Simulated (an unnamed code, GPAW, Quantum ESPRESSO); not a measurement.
# Angle-resolved view of monolayer T-CdI2, part 6 of 7

Aim: the bands that angle-resolved photoemission would see on monolayer T-CdI2, and the vacuum level.

unnamed code, Quantum ESPRESSO 7.5 and GPAW 26.7.0; DFT, PBEsol, plane-wave PAW, default files, scalar-relativistic (the session's first sound run).

So far, gap on the k-mesh (eV): step 2 (the crystal that the slab is cut from, PBEsol) 2.27; step 3 (relaxation, PBEsol) 2.54; step 4 (bands by layer, PBEsol) 2.54; step 5 (with spin–orbit coupling, PBEsol spin-orbit) 2.23; step 6 (the same cell in Quantum ESPRESSO) 2.52.

**9. Quantum ESPRESSO: bands**

Level of this step: DFT, PBEsol, plane waves, ultrasoft GBRV pseudopotentials, scalar-relativistic (Quantum ESPRESSO).

The bands are solved at chosen points on the fixed potential, and their plane-wave coefficients give each state's share by layer.

bands.in

```
&control
  calculation = 'bands'
  prefix = 'pes'
  outdir = './tmp'
  pseudo_dir = './pp'
  verbosity = 'high'
/
&system
  ibrav = 0
  nat = 3
  ntyp = 2
  ecutwfc = 40.0
  ecutrho = 200.0
  occupations = 'smearing'
  nbnd = 21
  smearing = 'fd'
  degauss = 0.00147
/
&electrons
  conv_thr = 1.8e-08
  mixing_beta = 0.3
  electron_maxstep = 120
  mixing_mode = 'local-TF'
  diago_full_acc = .true.
/
ATOMIC_SPECIES
I 126.9045 i_pbesol_v1.uspp.F.UPF
Cd 112.4140 cd_pbesol_v1.uspp.F.UPF
CELL_PARAMETERS angstrom
 4.286228007 0.000000000 0.000000000
 -2.143114004 3.711982341 0.000000000
 0.000000000 0.000000000 18.443445786
ATOMIC_POSITIONS crystal
I -0.000000000 -0.000000000 0.590397942
Cd 0.333333333 0.666666667 0.500018841
I 0.666666667 0.333333333 0.409639282
K_POINTS crystal
48
 0.33333333 0.33333333 0.00000000 1
 0.31666667 0.31666667 0.00000000 1
 0.30000000 0.30000000 0.00000000 1
 0.28333333 0.28333333 0.00000000 1
 0.26666667 0.26666667 0.00000000 1
 0.25000000 0.25000000 0.00000000 1
 ! [... 40 more points ...]
 0.36666667 0.26666667 0.00000000 1
 0.35000000 0.30000000 0.00000000 1
```

Run with:

```console
$ OMP_NUM_THREADS=1 mpirun -n 4 pw.x -nk 4 -in bands.in > bands.out
```

What it wrote:

```text
[banner, memory and clock lines left out]
Program PWSCF v.7.5 starts

          URL

     Atomic positions and unit cell read from directory:
     ./tmp/pes.save/

     Message from routine setup:
     using ibrav=0 with symmetry is DISCOURAGED, use correct ibrav instead

     G-vector sticks info

     bravais-lattice index     =            0
     lattice parameter (alat)  =       8.0998  a.u.
     unit-cell volume          =    1980.2492 (a.u.)^3
     number of atoms/cell      =            3
     number of atomic types    =            2
     number of electrons       =        26.00
     number of Kohn-Sham states=           21
     kinetic-energy cutoff     =      40.0000  Ry
     charge density cutoff     =     200.0000  Ry
     Exchange-correlation= SLA  PW   PSX  PSC
                           (   1   4  10   8   0   0   0)

     celldm(1)=   8.099797  celldm(2)=   0.000000  celldm(3)=   0.000000
     celldm(4)=   0.000000  celldm(5)=   0.000000  celldm(6)=   0.000000

     crystal axes: (cart. coord. in units of alat)
               a(1) = (   1.000000   0.000000   0.000000 )
               a(2) = (  -0.500000   0.866025   0.000000 )
               a(3) = (   0.000000   0.000000   4.302955 )

     reciprocal axes: (cart. coord. in units 2 pi/alat)
               b(1) = (  1.000000  0.577350 -0.000000 )
               b(2) = (  0.000000  1.154701  0.000000 )
               b(3) = (  0.000000 -0.000000  0.232398 )

     PseudoPot. # 1 for I  read from file:
     ./pp/i_pbesol_v1.uspp.F.UPF
     Pseudo is Ultrasoft + core correction, Zval =  7.0
     Generated by new atomic code, or converted to UPF format
     Using radial grid of  893 points,  6 beta functions with:
                l(1) =   0
                l(2) =   0
                l(3) =   1
                l(4) =   1
                l(5) =   2
                l(6) =   2
     Q(r) pseudized with  8 coefficients,  rinner =    1.500   1.500   1.500
                                                       1.500   1.500

     PseudoPot. # 2 for Cd read from file:
     ./pp/cd_pbesol_v1.uspp.F.UPF
     Pseudo is Ultrasoft + core correction, Zval = 12.0
     Generated by new atomic code, or converted to UPF format
     Using radial grid of  889 points,  6 beta functions with:
                l(1) =   0
                l(2) =   0
                l(3) =   1
                l(4) =   1
                l(5) =   2
                l(6) =   2
     Q(r) pseudized with  6 coefficients,  rinner =    1.000   1.000   1.000
                                                       1.000   1.000

     atomic species   valence    mass     pseudopotential
     I                 7.00   126.90450     I ( 1.00)
     Cd               12.00   112.41400     Cd( 1.00)

      6 Sym. Ops. (no inversion) found

                                    s                        frac. trans.

      isym =  1     identity

 cryst.   s( 1) = (     1          0          0      )
                  (     0          1          0      )
                  (     0          0          1      )

 cart.    s( 1) = (  1.0000000 -0.0000000  0.0000000 )
                  (  0.0000000  1.0000000  0.0000000 )
                  (  0.0000000  0.0000000  1.0000000 )

      isym =  2     120 deg rotation - cryst. axis [0,0,1]

 cryst.   s( 2) = (     0          1          0      )
                  (    -1         -1          0      )
                  (     0          0          1      )

 cart.    s( 2) = ( -0.5000000 -0.8660254  0.0000000 )
                  (  0.8660254 -0.5000000  0.0000000 )
                  (  0.0000000  0.0000000  1.0000000 )

      isym =  3     120 deg rotation - cryst. axis [0,0,-1]

 cryst.   s( 3) = (    -1         -1          0      )
                  (     1          0          0      )
                  (     0          0          1      )

 cart.    s( 3) = ( -0.5000000  0.8660254  0.0000000 )
                  ( -0.8660254 -0.5000000  0.0000000 )
                  (  0.0000000  0.0000000  1.0000000 )

      isym =  4     inv. 180 deg rotation - cart. axis [1,0,0]

 cryst.   s( 4) = (    -1          0          0      )
                  (     1          1          0      )
                  (     0          0          1      )

 cart.    s( 4) = ( -1.0000000 -0.0000000  0.0000000 )
                  (  0.0000000  1.0000000  0.0000000 )
                  (  0.0000000  0.0000000  1.0000000 )

      isym =  5     inv. 180 deg rotation - cryst. axis [0,1,0]

 cryst.   s( 5) = (     1          1          0      )
                  (     0         -1          0      )
                  (     0          0          1      )

 cart.    s( 5) = (  0.5000000  0.8660254  0.0000000 )
                  (  0.8660254 -0.5000000  0.0000000 )
                  (  0.0000000  0.0000000  1.0000000 )

      isym =  6     inv. 180 deg rotation - cryst. axis [1,1,0]

 cryst.   s( 6) = (     0         -1          0      )
                  (    -1          0          0      )
                  (     0          0          1      )

 cart.    s( 6) = (  0.5000000 -0.8660254  0.0000000 )
                  ( -0.8660254 -0.5000000  0.0000000 )
                  (  0.0000000  0.0000000  1.0000000 )

   Cartesian axes

     site n.     atom                  positions (alat units)
         1        I      tau(   1) = (   0.0000000   0.0000000   2.5404557  )
         2        Cd     tau(   2) = (  -0.0000000   0.5773503   2.1515585  )
         3        I      tau(   3) = (   0.5000000   0.2886751   1.7626594  )

   Crystallographic axes

     site n.     atom                  positions (cryst. coord.)
         1        I      tau(   1) = (  0.0000000  0.0000000  0.5903979  )
         2        Cd     tau(   2) = (  0.3333333  0.6666667  0.5000188  )
         3        I      tau(   3) = (  0.6666667  0.3333333  0.4096393  )

     number of k points=    48  Fermi-Dirac smearing, width (Ry)=  0.0015
                       cart. coord. in units 2pi/alat
        k(    1) = (   0.3333333   0.5773503   0.0000000), wk =   0.0416667
        k(    2) = (   0.3166667   0.5484828   0.0000000), wk =   0.0416667
        k(    3) = (   0.3000000   0.5196152   0.0000000), wk =   0.0416667
        k(    4) = (   0.2833333   0.4907477   0.0000000), wk =   0.0416667
        k(    5) = (   0.2666667   0.4618802   0.0000000), wk =   0.0416667
        k(    6) = (   0.2500000   0.4330127   0.0000000), wk =   0.0416667
        k(    7) = (   0.2333333   0.4041452   0.0000000), wk =   0.0416667
        k(    8) = (   0.2166667   0.3752777   0.0000000), wk =   0.0416667
        k(    9) = (   0.2000000   0.3464102   0.0000000), wk =   0.0416667
        k(   10) = (   0.1833333   0.3175426   0.0000000), wk =   0.0416667
        k(   11) = (   0.1666667   0.2886751   0.0000000), wk =   0.0416667
        k(   12) = (   0.1500000   0.2598076   0.0000000), wk =   0.0416667
        k(   13) = (   0.1333333   0.2309401   0.0000000), wk =   0.0416667
        k(   14) = (   0.1166667   0.2020726   0.0000000), wk =   0.0416667
        k(   15) = (   0.1000000   0.1732051   0.0000000), wk =   0.0416667
        k(   16) = (   0.0833333   0.1443376   0.0000000), wk =   0.0416667
[...]
cryst. coord.
[...]
k(   41) = (   0.4666667   0.0666667   0.0000000), wk =   0.0416667
        k(   42) = (   0.4500000   0.1000000   0.0000000), wk =   0.0416667
        k(   43) = (   0.4333333   0.1333333   0.0000000), wk =   0.0416667
        k(   44) = (   0.4166667   0.1666667   0.0000000), wk =   0.0416667
        k(   45) = (   0.4000000   0.2000000   0.0000000), wk =   0.0416667
        k(   46) = (   0.3833333   0.2333333   0.0000000), wk =   0.0416667
        k(   47) = (   0.3666667   0.2666667   0.0000000), wk =   0.0416667
        k(   48) = (   0.3500000   0.3000000   0.0000000), wk =   0.0416667

     Dense  grid:    94717 G-vectors     FFT dimensions: (  40,  40, 160)

     Smooth grid:    67749 G-vectors     FFT dimensions: (  36,  36, 144)

     Check: negative core charge=   -0.000002

     The potential is recalculated from file :
     ./tmp/pes.save/charge-density

     negative rho (up, down):  2.120E-02 0.000E+00
     Starting wfcs are   17 randomized atomic wfcs +    4 random wfcs

     Band Structure Calculation
     Davidson diagonalization with overlap

     Computing kpt #:     1  of    12 on this pool

     Computing kpt #:     2  of    12 on this pool

     Computing kpt #:     3  of    12 on this pool

     Computing kpt #:     4  of    12 on this pool

     Computing kpt #:     5  of    12 on this pool

     Computing kpt #:     6  of    12 on this pool

     Computing kpt #:     7  of    12 on this pool

     Computing kpt #:     8  of    12 on this pool

     Computing kpt #:     9  of    12 on this pool

     Computing kpt #:    10  of    12 on this pool

     Computing kpt #:    11  of    12 on this pool

     Computing kpt #:    12  of    12 on this pool

     ethr =  6.92E-11,  avg # of iterations = 57.8

     End of band structure calculation

          k = 0.3333 0.5774 0.0000 (  8448 PWs)   bands (ev):

   -13.9706 -13.9706  -9.9164  -9.9164  -9.8490  -9.8340  -9.8340  -6.3997
    -4.9906  -4.9906  -4.6289  -3.1486  -3.1485   0.5869   3.6439   3.6439
     5.0193   5.1448   5.5862   5.6794   5.6797

          k = 0.3167 0.5485 0.0000 (  8450 PWs)   bands (ev):

   -13.9760 -13.9684  -9.9248  -9.9141  -9.8537  -9.8375  -9.8220  -6.3994
    -5.0128  -4.9825  -4.5871  -3.1972  -3.0994   0.5838   3.5840   3.6945
     4.9677   5.1055   5.5733   5.6532   5.6993

          k = 0.3000 0.5196 0.0000 (  8452 PWs)   bands (ev):

   -13.9873 -13.9672  -9.9389  -9.9153  -9.8610  -9.8343  -9.8098  -6.3957
    -5.0618  -4.9478  -4.4901  -3.2472  -3.0492   0.5785   3.5048   3.7489
     4.8551   5.0272   5.5193   5.5481   5.7318

          k = 0.2833 0.4907 0.0000 (  8458 PWs)   bands (ev):

   -14.0052 -13.9670  -9.9560  -9.9181  -9.8668  -9.8310  -9.8004  -6.3846
    -5.1025  -4.8928  -4.3699  -3.2944  -3.0021   0.5761   3.4209   3.7955
     4.7216   4.9395   5.3950   5.4013   5.7621

          k = 0.2667 0.4619 0.0000 (  8472 PWs)   bands (ev):

   -14.0299 -13.9679  -9.9734  -9.9212  -9.8717  -9.8291  -9.7958  -6.3633
    -5.1201  -4.8240  -4.2397  -3.3339  -2.9618   0.5796   3.3439   3.8204
     4.5858   4.8491   5.2192   5.2576   5.7357

          k = 0.2500 0.4330 0.0000 (  8478 PWs)   bands (ev):

   -14.0612 -13.9702  -9.9897  -9.9242  -9.8764  -9.8289  -9.7969  -6.3301
    -5.1085  -4.7477  -4.1055  -3.3602  -2.9308   0.5903   3.2811   3.8096
     4.4552   4.7556   5.0248   5.1414   5.6120

          k = 0.2333 0.4041 0.0000 (  8462 PWs)   bands (ev):

   -14.0987 -13.9736 -10.0042  -9.9271  -9.8810  -9.8307  -9.8039  -6.2852
    -5.0652  -4.6694  -3.9712  -3.3680  -2.9109   0.6086   3.2360   3.7527
     4.3293   4.6593   4.8376   5.0558   5.4364

          k = 0.2167 0.3753 0.0000 (  8478 PWs)   bands (ev):

   -14.1415 -13.9783 -10.0167  -9.9301  -9.8859  -9.8344  -9.8160  -6.2302
    -4.9899  -4.5925  -3.8397  -3.3533  -2.9026   0.6344   3.2079   3.6507
     4.2002   4.5548   4.6808   5.0019   5.2509

          k = 0.2000 0.3464 0.0000 (  8468 PWs)   bands (ev):

[...]
4.0582   4.4308   4.5731   4.9869   5.0740

          k = 0.1833 0.3175 0.0000 (  8472 PWs)   bands (ev):

[...]
3.9053   4.2877   4.5167   4.9167   5.0047

          k = 0.1667 0.2887 0.0000 (  8452 PWs)   bands (ev):

[...]
3.7576   4.1353   4.4897   4.7955   5.0253

          k = 0.1500 0.2598 0.0000 (  8432 PWs)   bands (ev):

[...]
3.6368   3.9832   4.4421   4.7466   5.0040

          k = 0.1333 0.2309 0.0000 (  8432 PWs)   bands (ev):

[...]
3.5555   3.8382   4.3422   4.7838   4.9275

          k = 0.1167 0.2021 0.0000 (  8420 PWs)   bands (ev):

[...]
3.5042   3.7053   4.2083   4.8201   4.8692

          k = 0.1000 0.1732 0.0000 (  8414 PWs)   bands (ev):

[...]
3.4657   3.5884   4.0564   4.7026   4.9739

          k = 0.0833 0.1443 0.0000 (  8422 PWs)   bands (ev):

[...]
3.4306   3.4921   3.9018   4.5856   5.0803

[...]
k = 0.4667 0.3464 0.0000 (  8466 PWs)   bands (ev):

[...]
3.8592   4.1856   5.5962   5.6196   5.9532

          k = 0.4500 0.3753 0.0000 (  8482 PWs)   bands (ev):

[...]
3.9097   4.0451   5.6309   5.6554   6.0622

          k = 0.4333 0.4041 0.0000 (  8458 PWs)   bands (ev):

[...]
3.9882   4.0272   5.6755   5.6914   6.1495

          k = 0.4167 0.4330 0.0000 (  8468 PWs)   bands (ev):

[...]
4.1067   4.1956   5.7217   5.7231   6.0824

          k = 0.4000 0.4619 0.0000 (  8456 PWs)   bands (ev):

   -13.9901 -13.9849  -9.9793  -9.9353  -9.8577  -9.8377  -9.7630  -6.4273
    -5.2718  -4.7088  -4.2752  -3.2100  -3.0155   0.4311   3.4346   3.6713
     4.2806   4.4075   5.7363   5.7587   5.9759

          k = 0.3833 0.4907 0.0000 (  8452 PWs)   bands (ev):

   -13.9813 -13.9810  -9.9589  -9.9261  -9.8560  -9.8421  -9.7812  -6.4141
    -5.1902  -4.8236  -4.3786  -3.2298  -3.0368   0.5094   3.5737   3.6148
     4.5087   4.6493   5.7255   5.7485   5.8607

          k = 0.3667 0.5196 0.0000 (  8458 PWs)   bands (ev):

   -13.9771 -13.9744  -9.9397  -9.9186  -9.8539  -9.8442  -9.8005  -6.4050
    -5.1051  -4.9115  -4.4903  -3.2209  -3.0667   0.5579   3.5954   3.6492
     4.7539   4.8934   5.6655   5.6937   5.7858

          k = 0.3500 0.5485 0.0000 (  8446 PWs)   bands (ev):

   -13.9736 -13.9704  -9.9248  -9.9148  -9.8511  -9.8419  -9.8192  -6.4006
    -5.0288  -4.9676  -4.5868  -3.1912  -3.1043   0.5811   3.6077   3.6695
     4.9488   5.0812   5.5969   5.6711   5.7190

     XML data file, pseudopotentials, collected wavefunctions

```

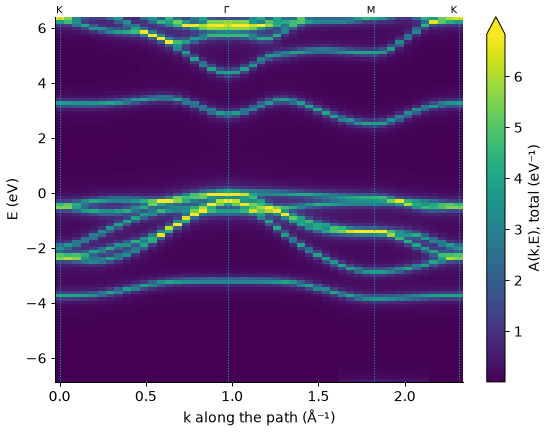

A(k,E), total over k along the path and E. Zero: valence-band maximum.

Peaks of A(k,E) at the labelled points: for each region the eleven nearest the zero at most, each over 6 % of that point's highest, and the highest may be left out; weight and spread sum the levels within three half widths or 0.3 eV, so near peaks share levels. Peaks of the spectral function, the first 40 of 62 rows:

```
point  weight on  E (eV)  A (1/eV)  weight near the peak  rms spread of levels (eV)
    K      total   -3.73     3.983                     1                          0
    K      total   -2.33     8.168                     2                          0
    K      total   -1.97     4.383                     1                          0
    K      total   -0.49     7.974                     2                          0
    K      total    3.25     3.991                     1                          0
    K      total    6.31     7.943                     2                          0
    K        top   -3.73     0.893                 0.223                          0
    K        top   -2.33     2.394                 0.583                          0
    K        top   -1.97     1.595                 0.371                          0
    K        top   -0.49     2.637                 0.662                          0
    K        top    3.25     1.074                 0.269                          0
    K        top    6.31     1.999                 0.503                          0
    K     middle   -3.73     0.879                 0.222                          0
    K     middle   -2.33     1.268                 0.317                          0
    K     middle   -0.49     0.719                  0.18                          0
    K     middle    3.25     0.979                 0.246                          0
    K     middle    6.31     2.268                 0.571                          0
    Γ      total   -3.19     3.944                     1                          0
    Γ      total   -0.71     4.376                     1                          0
    Γ      total   -0.33     8.551                     2                          0
    Γ      total   -0.01     8.503                     2                          0
    Γ      total    2.85     3.966                     1                          0
    Γ      total    4.37     4.017                     1                          0
    Γ      total    5.75     4.684                     2                       0.12
    Γ      total    5.99     5.757                     4                      0.173
    Γ      total    6.17     8.722                     3                      0.086
    Γ        top   -3.19     0.961                 0.243                          0
    Γ        top   -0.69       1.3                 0.291                          0
    Γ        top   -0.33     2.971                 0.696                          0
    Γ        top   -0.01     3.047                 0.719                          0
    Γ        top    2.85     0.853                 0.214                          0
    Γ        top    4.37      1.08                  0.27                          0
    Γ        top    5.75      0.81                 0.479                      0.113
    Γ        top    5.99      1.57                 0.807                      0.155
    Γ        top    6.15     1.545                 0.651                      0.091
    Γ     middle   -3.19     1.082                 0.275                          0
    Γ     middle   -0.71      0.48                 0.115                          0
    Γ     middle   -0.33     0.482                 0.109                          0
    Γ     middle   -0.01     0.499                 0.117                          0
    Γ     middle    2.85     0.876                 0.222                          0
```

Levels are drawn here with a half width of 0.08 eV, so heights of A(k,E) don't compare between steps with other widths.

(Part 6 of 7 ends here.)

[Logs are printed without paths, hosts, clocks, repeated set-up lines and the standing remarks that a program may print on its own settings, such as how far it seeks lower states.]

[Hosts, paths, dates, database ids (printed as entryN), source tags and the programs' standing remarks are cut or masked in the printed files.]

[Maps of the electrostatic potential energy from the unnamed code leave out the sawtooth potential of an applied field or a dipole correction, so their vacuum need not be flat; work functions include it.]
